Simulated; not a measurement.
## Run report: C₂H₄ClI, geometry relaxation

The run: geometry relaxation of C₂H₄ClI. Method and program: RKS PBE0-D4/def2-TZVP.

The geometry is a transition state displaced along its imaginary mode. The reaction was set up to form I1–H8 and to break I1–C2 and C5–H8 (atoms counted from 1 in the order of the input); sticks are drawn by distance alone. Figures and captions count atoms from 1; the log counts them from 0 in places.

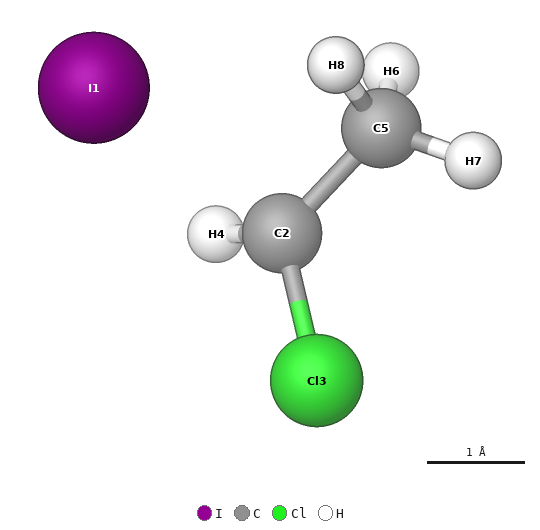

**Figure 1.** The starting structure (ball-and-stick view, seen at a tilt; atoms are numbered from 1 in the order of the input). Bond lengths as drawn: C–C 1.51 Å, C–Cl 1.68 Å and C–H 1.07 to 1.10 Å.

### The input
```yaml
crystal:
  periodic: [false, false, false]
  atoms:
    - {symbol: I, position_ang: [-2.458117, -0.899101, 0.820303]}
    - {symbol: C, position_ang: [-0.108314, -0.141043, -0.745958]}
    - {symbol: Cl, position_ang: [0.607909, -1.389576, -1.604338]}
    - {symbol: H, position_ang: [-0.727009, 0.517052, -1.364381]}
    - {symbol: C, position_ang: [0.593058, 0.388612, 0.477943]}
    - {symbol: H, position_ang: [0.577546, 1.488362, 0.507650]}
    - {symbol: H, position_ang: [1.580789, -0.040986, 0.647507]}
    - {symbol: H, position_ang: [-0.065862, 0.076681, 1.261274]}
basis:
  gaussian: {orbitals: def2-TZVP}
hamiltonian: {xc: pbe0, dispersion: d4}
relax: {f_tol: 0.005, max_steps: 200}
```

Run as:
```bash
dft run in.yaml --threads 4 --pin off --events-out ev --progress --plain --max-ram 9574MiB
```

### What the program printed
```
Functional definition: PBE0
  name "PBE0"
  cite "Adamo & Barone, J. Chem. Phys. 110, 6158 (1999) doi:10.1063/1.478522"
  cite "Perdew, Burke & Ernzerhof, Phys. Rev. Lett. 77, 3865 (1996) doi:10.1103/PhysRevLett.77.3865"
  parent pbe
  parameter a = 0.25
  parameter kappa = 0.804
  parameter beta = 0.06672455060314922
  exchange = (1 - a)*pbe_x(kappa = kappa, mu = beta*pi^2/3) + a*exact_x
  correlation = pbe_c(beta = beta)
1222 factors; their error is unknown
mean field evaluation 1: about -22750.8823 eV, gradient 4.7e1 eV
mean field evaluation 2: about -22745.8993 eV, gradient 6.1e1 eV
mean field evaluation 4: about -22755.8876 eV, gradient 5.9e0 eV
mean field evaluation 8: about -22755.9955 eV, gradient 1.2e-1 eV
mean field evaluation 16: about -22756.3030 eV, gradient 5.5e-3 eV
mean field -22756.30299262 eV, -836.2787102025 hartree, gradient 4.1e-5 eV, S^2 0.000000; 0 other end points of the search recorded, 0 dependent functions left out
the calculation of the forces begins
reference -22756.30302009 eV, -836.2787112121 hartree; 29, 29 occupied and 144, 144 virtual orbitals, 1222 factors
relax step   1: F+E_penalty+E_count = -22756.46434674 eV  Δ(F+E_penalty+E_count) = +0.000e0 eV  max|allowed force component| = 1.098e0 eV/Å  Δτ_max = 0.0000 Å  (32 SCF iters, accepted)
these checks for a lower state are left out or cut short: starts, cluster_reference, orbital_swaps, neighbouring_geometries, increment
1222 factors; their error is unknown
mean field -22756.81459086 eV, -836.2975110911 hartree, gradient 1.1e-5 eV, S^2 0.000000; 0 other end points of the search recorded, 0 dependent functions left out
[... from here on the field's lines of each further geometry are left out, up to the last ...]
relax step   2: F+E_penalty+E_count = -22756.98138925 eV  Δ(F+E_penalty+E_count) = -5.170e-1 eV  max|allowed force component| = 1.403e0 eV/Å  Δτ_max = 0.1949 Å  (40 SCF iters, accepted)
relax step   3: F+E_penalty+E_count = -22757.49234331 eV  Δ(F+E_penalty+E_count) = -5.110e-1 eV  max|allowed force component| = 1.660e0 eV/Å  Δτ_max = 0.1949 Å  (38 SCF iters, accepted)
relax step   4: F+E_penalty+E_count = -22757.73395796 eV  Δ(F+E_penalty+E_count) = -2.416e-1 eV  max|allowed force component| = 1.237e0 eV/Å  Δτ_max = 0.1950 Å  (35 SCF iters, accepted)
relax step   5: F+E_penalty+E_count = -22757.81698715 eV  Δ(F+E_penalty+E_count) = -8.303e-2 eV  max|allowed force component| = 4.067e-1 eV/Å  Δτ_max = 0.1947 Å  (31 SCF iters, accepted)
relax step   6: F+E_penalty+E_count = -22757.84566586 eV  Δ(F+E_penalty+E_count) = -2.868e-2 eV  max|allowed force component| = 9.974e-2 eV/Å  Δτ_max = 0.0830 Å  (32 SCF iters, accepted)
relax step   7: F+E_penalty+E_count = -22757.88751244 eV  Δ(F+E_penalty+E_count) = -4.185e-2 eV  max|allowed force component| = 1.489e-1 eV/Å  Δτ_max = 0.1638 Å  (31 SCF iters, accepted)
relax step   8: F+E_penalty+E_count = -22757.92263651 eV  Δ(F+E_penalty+E_count) = -3.512e-2 eV  max|allowed force component| = 2.062e-1 eV/Å  Δτ_max = 0.1085 Å  (31 SCF iters, accepted)
relax step   9: F+E_penalty+E_count = -22757.97309706 eV  Δ(F+E_penalty+E_count) = -5.046e-2 eV  max|allowed force component| = 6.235e-1 eV/Å  Δτ_max = 0.1965 Å  (30 SCF iters, accepted)
relax step  10: F+E_penalty+E_count = -22758.01985216 eV  Δ(F+E_penalty+E_count) = -4.676e-2 eV  max|allowed force component| = 5.974e-2 eV/Å  Δτ_max = 0.1596 Å  (32 SCF iters, accepted)
relax step  11: F+E_penalty+E_count = -22758.00781441 eV  Δ(F+E_penalty+E_count) = +1.204e-2 eV  max|allowed force component| = 3.142e-1 eV/Å  Δτ_max = 0.0556 Å  (31 SCF iters, rejected (line search))
relax step  12: F+E_penalty+E_count = -22758.02146311 eV  Δ(F+E_penalty+E_count) = -1.611e-3 eV  max|allowed force component| = 1.900e-2 eV/Å  Δτ_max = 0.0278 Å  (31 SCF iters, accepted)
the calculation of the forces begins
reference -22757.84768137 eV, -836.3354764672 hartree; 29, 29 occupied and 144, 144 virtual orbitals, 1222 factors
relax step  13: F+E_penalty+E_count = -22758.02171865 eV  Δ(F+E_penalty+E_count) = -2.555e-4 eV  max|allowed force component| = 1.321e-3 eV/Å  Δτ_max = 0.0139 Å  (32 SCF iters, accepted)
1222 factors; their error is unknown
mean field evaluation 128: about -22757.8477 eV, gradient 3.5e-3 eV
```

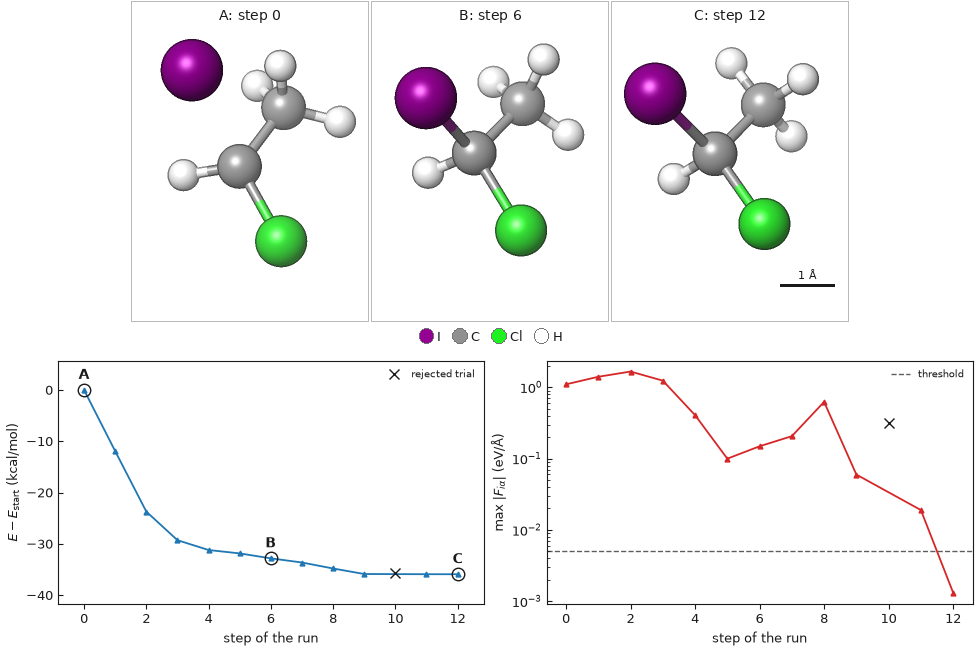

**Figure 2.** Frames of the relaxation (ball-and-stick view, seen at a tilt) above the curves, on which the letters mark them (the first geometry is step 0 here and step 1 in the log).

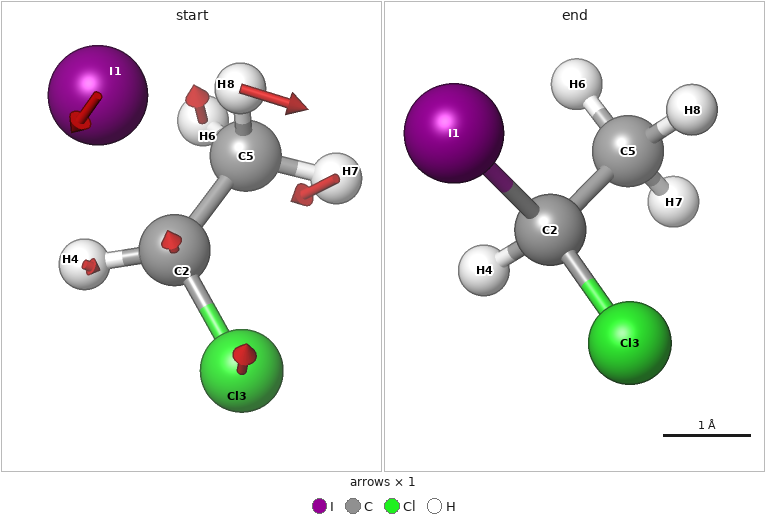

**Figure 3.** Before (left) and after (right) the relaxation, at one scale (ball-and-stick view, seen at a tilt). The red arrows give the displacements, at true length. H8 moves most after the best rigid fit: 0.83 Å. Largest moves by element: H 0.83 Å, I 0.71 Å, Cl 0.56 Å, C 0.32 Å. Among the contacts that change: I1–C2 2.924 → 2.156 Å, C2–Cl3 1.676 → 1.768 Å, C5–H8 1.070 → 1.090 Å, C5–H6 1.100 → 1.091 Å. New bonds form: I1–C2 (2.92 → 2.16 Å). Among the angles that change: C2–C5–H8 101.9° → 111.0°, H4–C2–C5 120.7° → 112.8°, Cl3–C2–C5 118.6° → 111.3°. After 12 geometry steps the energy has fallen by 35.9 kcal/mol. Largest force component: 1.1 eV/Å at the start, 0.0013 eV/Å at the end. The line search rejected the trial step at point 10 (counted from 0) and went back. (Atoms are counted from 1 in the order of the input.)

```
mean field -22757.84765479 eV, -836.3354754904 hartree, gradient 1.8e-5 eV, S^2 0.000000; 1 other end points of the search recorded, 0 dependent functions left out
the calculation of the forces begins
reference -22757.84768137 eV, -836.3354764672 hartree; 29, 29 occupied and 144, 144 virtual orbitals, 1222 factors
Total energy: -22758.02174523 eV, -836.3418731962 hartree
Atom 0 at    -2.349818    -0.496879     0.167561 Å, force    -0.000933     0.000744     0.000054 eV/Å
Atom 1 at    -0.333078    -0.216085    -0.540648 Å, force    -0.000289    -0.000748    -0.001321 eV/Å
Atom 2 at     0.347780    -1.737418    -1.131648 Å, force    -0.000385     0.000577     0.001081 eV/Å
Atom 3 at    -0.448165     0.431518    -1.404993 Å, force     0.001023    -0.000576     0.000087 eV/Å
Atom 4 at     0.531254     0.389515     0.530467 Å, force    -0.000592     0.000100     0.001259 eV/Å
Atom 5 at     0.114883     1.346287     0.850068 Å, force    -0.000653    -0.000864     0.000448 eV/Å
Atom 6 at     1.536668     0.553624     0.133950 Å, force     0.000641     0.001267    -0.000568 eV/Å
Atom 7 at     0.600476    -0.270563     1.395242 Å, force     0.001189    -0.000500    -0.001040 eV/Å
Dipole moment:     0.208800     0.330422     0.052886 e Å
```

### Trajectory as extended XYZ (Å, eV, eV/Å), 13 frames, from step=1 to step=13
```
8
Properties=species:S:1:pos:R:3:forces:R:3 step=1 energy=-22756.46435
I    -2.4581   -0.8991    0.8203    0.8221   0.1305  -1.0983
C    -0.1083   -0.1410   -0.7460   -0.7566   0.4224   0.8980
Cl    0.6079   -1.3896   -1.6043   -0.1775  -0.1516   0.0257
H    -0.7270    0.5171   -1.3644    0.1295  -0.3312   0.3113
C     0.5931    0.3886    0.4779   -0.3488   0.0912  -0.5745
H     0.5775    1.4884    0.5077    0.2148  -0.2659  -0.2640
H     1.5808   -0.0410    0.6475   -0.0201   0.1220  -0.2453
H    -0.0659    0.0767    1.2613    0.1366  -0.0174   0.9471
8
Properties=species:S:1:pos:R:3:forces:R:3 step=2 energy=-22756.98139
I    -2.3531   -0.8933    0.6562    0.9386   0.1345  -1.1285
C    -0.1774   -0.1624   -0.6832   -1.4026   0.2687   0.9010
Cl    0.5520   -1.3931   -1.5642    0.0476  -0.4990  -0.2035
H    -0.7465    0.5097   -1.3239    0.1303  -0.1112   0.1916
C     0.5782    0.3876    0.4901   -0.2922   0.0883   0.1601
H     0.5899    1.4836    0.4753    0.1511  -0.1460  -0.1799
H     1.5783   -0.0331    0.6046   -0.0430   0.0917  -0.2242
H    -0.0216    0.1010    1.3451    0.4703   0.1730   0.4833
8
Properties=species:S:1:pos:R:3:forces:R:3 step=3 energy=-22757.49234
I    -2.2445   -0.8925    0.4944    0.7652   0.0670  -0.8514
C    -0.2558   -0.1866   -0.6198   -1.6596   0.4117   0.8446
Cl    0.4945   -1.4031   -1.5237    0.3002  -0.7897  -0.4541
H    -0.7576    0.5111   -1.2881    0.2584   0.0034   0.1236
C     0.5632    0.3879    0.5050   -0.1423   0.1555   0.3784
H     0.5969    1.4803    0.4503    0.1020  -0.1006  -0.1261
H     1.5706   -0.0288    0.5639   -0.0773   0.0705  -0.2128
H     0.0327    0.1318    1.4179    0.4534   0.1822   0.2978
8
Properties=species:S:1:pos:R:3:forces:R:3 step=4 energy=-22757.73396
I    -2.1213   -0.8934    0.3432   -1.2176  -0.6240   0.3584
C    -0.3724   -0.2172   -0.5458    0.6139   1.2375  -0.4786
Cl    0.4514   -1.4270   -1.4970    0.2041  -0.5115  -0.2969
H    -0.7338    0.5321   -1.2642    0.2826  -0.2322   0.2716
C     0.5328    0.3878    0.5238    0.0439   0.0174   0.4625
H     0.5990    1.4748    0.4251   -0.0388  -0.0809  -0.0886
H     1.5471   -0.0256    0.5115   -0.2186   0.0362  -0.1931
H     0.0971    0.1685    1.5034    0.3306   0.1575  -0.0354
8
Properties=species:S:1:pos:R:3:forces:R:3 step=5 energy=-22757.81699
I    -2.2661   -0.9842    0.2499    0.4067   0.2911  -0.0342
C    -0.3772   -0.1921   -0.5179    0.0975  -0.1502  -0.1502
Cl    0.4287   -1.4798   -1.4667   -0.1169   0.3059   0.2070
H    -0.6902    0.5602   -1.2407   -0.0452  -0.1939   0.0497
C     0.5468    0.4061    0.5437   -0.1739  -0.2396   0.1890
H     0.5974    1.4906    0.4270   -0.0634  -0.0234  -0.0342
H     1.5584    0.0027    0.4436   -0.1495   0.0390  -0.0480
H     0.2022    0.1965    1.5612    0.0447  -0.0289  -0.1791
8
Properties=species:S:1:pos:R:3:forces:R:3 step=6 energy=-22757.84567
I    -2.2292   -0.9222    0.2908    0.0595   0.0525  -0.0694
C    -0.3645   -0.1955   -0.5371   -0.0236   0.0067   0.0997
Cl    0.4473   -1.4722   -1.4570   -0.0427  -0.0039   0.0226
H    -0.6873    0.5436   -1.2649    0.0264  -0.0551   0.0200
C     0.5337    0.3955    0.5425    0.0083  -0.0157   0.0173
H     0.5603    1.4828    0.4438   -0.0304  -0.0134   0.0232
H     1.5495    0.0133    0.4326   -0.0250   0.0609  -0.0246
H     0.1901    0.1547    1.5493    0.0276  -0.0320  -0.0888
8
Properties=species:S:1:pos:R:3:forces:R:3 step=7 energy=-22757.88751
I    -2.2753   -0.8245    0.2539    0.0442   0.0750  -0.0096
C    -0.3641   -0.1980   -0.5337    0.0855   0.0510   0.0751
Cl    0.4345   -1.5405   -1.3654   -0.0416  -0.0956  -0.0060
H    -0.6367    0.5133   -1.3078    0.0572   0.0090   0.0352
C     0.5320    0.3982    0.5432    0.0365   0.0230  -0.1316
H     0.4541    1.4897    0.5453   -0.1489  -0.1062   0.0579
H     1.5721    0.1387    0.3296   -0.0704   0.0651   0.0006
H     0.2834    0.0230    1.5350    0.0375  -0.0214  -0.0215
8
Properties=species:S:1:pos:R:3:forces:R:3 step=8 energy=-22757.92264
I    -2.2660   -0.7563    0.2565   -0.1309   0.0725  -0.0171
C    -0.3476   -0.1965   -0.5460   -0.0156  -0.0810   0.2062
Cl    0.4051   -1.5943   -1.3271    0.0489  -0.0170   0.0099
H    -0.5913    0.5049   -1.3366    0.0680   0.0335  -0.0210
C     0.5291    0.3954    0.5418    0.1141   0.0801  -0.1357
H     0.3639    1.4781    0.6045   -0.0680  -0.2008   0.0655
H     1.5801    0.2202    0.2890   -0.0966   0.1072   0.0264
H     0.3267   -0.0515    1.5179    0.0800   0.0055  -0.1343
8
Properties=species:S:1:pos:R:3:forces:R:3 step=9 energy=-22757.97310
I    -2.3052   -0.6185    0.2339   -0.0176   0.0287  -0.0669
C    -0.3353   -0.2092   -0.5454   -0.0140  -0.0256  -0.0029
Cl    0.3863   -1.6724   -1.2423   -0.0619   0.0843   0.0841
H    -0.5148    0.4768   -1.3719    0.0530  -0.0947   0.0579
C     0.5309    0.3884    0.5355    0.2287   0.2779   0.1425
H     0.2058    1.4369    0.7135    0.2217  -0.6235  -0.0017
H     1.5894    0.3798    0.1994   -0.5485   0.1021   0.2134
H     0.4430   -0.1818    1.4774    0.1385   0.2507  -0.4263
8
Properties=species:S:1:pos:R:3:forces:R:3 step=10 energy=-22758.01985
I    -2.3424   -0.5220    0.1786    0.0072   0.0151  -0.0056
C    -0.3318   -0.2166   -0.5426   -0.0363   0.0167   0.0247
Cl    0.3505   -1.7271   -1.1568    0.0192   0.0009   0.0157
H    -0.4614    0.4402   -1.3984    0.0191  -0.0128   0.0074
C     0.5320    0.3881    0.5305   -0.0127  -0.0167   0.0426
H     0.1351    1.3606    0.8235   -0.0414   0.0278   0.0023
H     1.5461    0.5251    0.1495    0.0324  -0.0106  -0.0273
H     0.5718   -0.2484    1.4158    0.0125  -0.0204  -0.0597
8
Properties=species:S:1:pos:R:3:forces:R:3 step=11 energy=-22758.00781 accepted=F
I    -2.3535   -0.5073    0.1647    0.0053   0.0204  -0.0145
C    -0.3400   -0.2101   -0.5323    0.1028  -0.1902   0.1299
Cl    0.3662   -1.7292   -1.1086   -0.0938   0.0284  -0.0893
H    -0.4323    0.4540   -1.3775   -0.1235   0.0267  -0.3142
C     0.5312    0.3874    0.5317   -0.1890   0.0136  -0.1913
H     0.1223    1.3471    0.8370   -0.0107   0.1295   0.1245
H     1.5208    0.5366    0.1013    0.1682   0.0249   0.1155
H     0.5853   -0.2786    1.3837    0.1407  -0.0534   0.2394
8
Properties=species:S:1:pos:R:3:forces:R:3 step=12 energy=-22758.02146
I    -2.3471   -0.5055    0.1714    0.0005   0.0058  -0.0013
C    -0.3326   -0.2160   -0.5414   -0.0100   0.0010   0.0092
Cl    0.3490   -1.7340   -1.1397    0.0045   0.0047   0.0044
H    -0.4531    0.4349   -1.4028    0.0101  -0.0073   0.0029
C     0.5316    0.3891    0.5305   -0.0080  -0.0014   0.0116
H     0.1215    1.3515    0.8407   -0.0105   0.0032   0.0029
H     1.5402    0.5436    0.1394    0.0103  -0.0009  -0.0107
H     0.5906   -0.2635    1.4020    0.0032  -0.0051  -0.0190
8
Properties=species:S:1:pos:R:3:forces:R:3 step=13 energy=-22758.02172
I    -2.3498   -0.4969    0.1676   -0.0009   0.0007   0.0001
C    -0.3331   -0.2161   -0.5406   -0.0003  -0.0007  -0.0013
Cl    0.3478   -1.7374   -1.1316   -0.0004   0.0006   0.0011
H    -0.4482    0.4315   -1.4050    0.0010  -0.0006   0.0001
C     0.5313    0.3895    0.5305   -0.0006   0.0001   0.0013
H     0.1149    1.3463    0.8501   -0.0007  -0.0009   0.0004
H     1.5367    0.5536    0.1340    0.0006   0.0013  -0.0006
H     0.6005   -0.2706    1.3952    0.0012  -0.0005  -0.0010
```

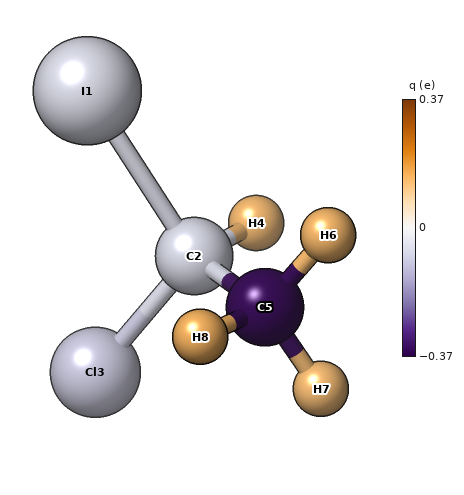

**Figure 4.** Mulliken charges, as the colour of each atom (ball-and-stick view, seen at a tilt; atoms are numbered from 1 in the order of the input; Mulliken charges depend strongly on the basis). By element: I −0.06, C −0.36 to −0.07, Cl −0.10 and H +0.14 to +0.16 e.

### Summary

```json
{"quantity": "outcome", "value": "converged"}
{"quantity": "total energy", "value": "−22758.0217 eV"}
{"quantity": "mean-field energy", "value": "−22757.8477 eV"}
{"quantity": "dispersion energy", "value": "−0.1741 eV"}
{"quantity": "SCF solution under orbital rotations", "value": "stable"}
{"quantity": "largest force (length of the vector) at the end", "value": "0.002 eV/Å"}
{"quantity": "dipole moment", "value": "1.89 D"}
{"quantity": "hardware", "value": "4 threads of Oxide Virtual Turin-like, 27 GiB of memory available, shared host"}
{"quantity": "wall time", "value": "33 s (CPU time 1.9 min)"}
{"quantity": "peak memory", "value": "0.46 GiB"}
```
